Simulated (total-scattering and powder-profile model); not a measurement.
# Which structure has these distances?

The pair distribution function below belongs to a cubic compound of Be and sulfur in the ratio 1 : 1. It was computed for neutrons, with data up to Q = 30 Å⁻¹. What is the structure, and how long is the edge of its cell?

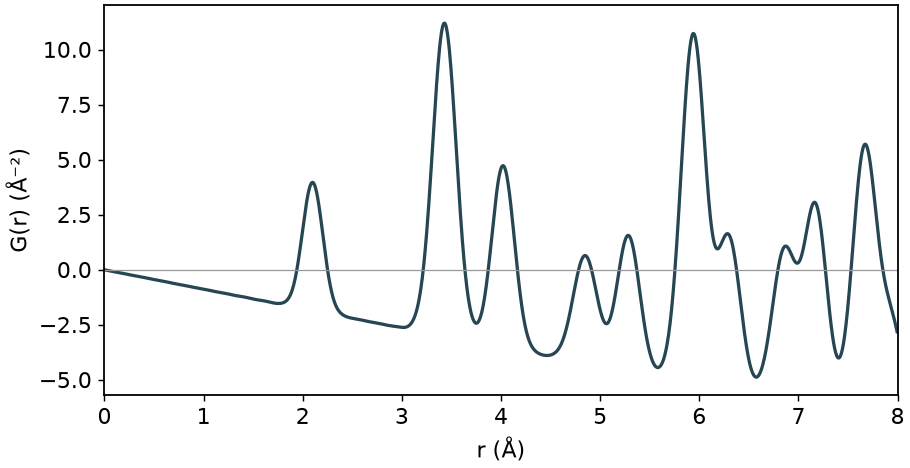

**Solution.** The first three peaks stand at 2.10 Å, 3.43 Å and 4.02 Å, in the ratio 1 : 1.63 : 1.91. For a compound AB the common cubic types give 1 : √2 : √3 (rock salt), 1 : 1.63 : 1.91 (zinc blende) and 1 : 1.15 : 1.63 (caesium chloride), so this is zinc blende. The edge is a = 4r₁/√3 = 4.85 Å; the structure of BeS used for the curve has 4.850 Å.
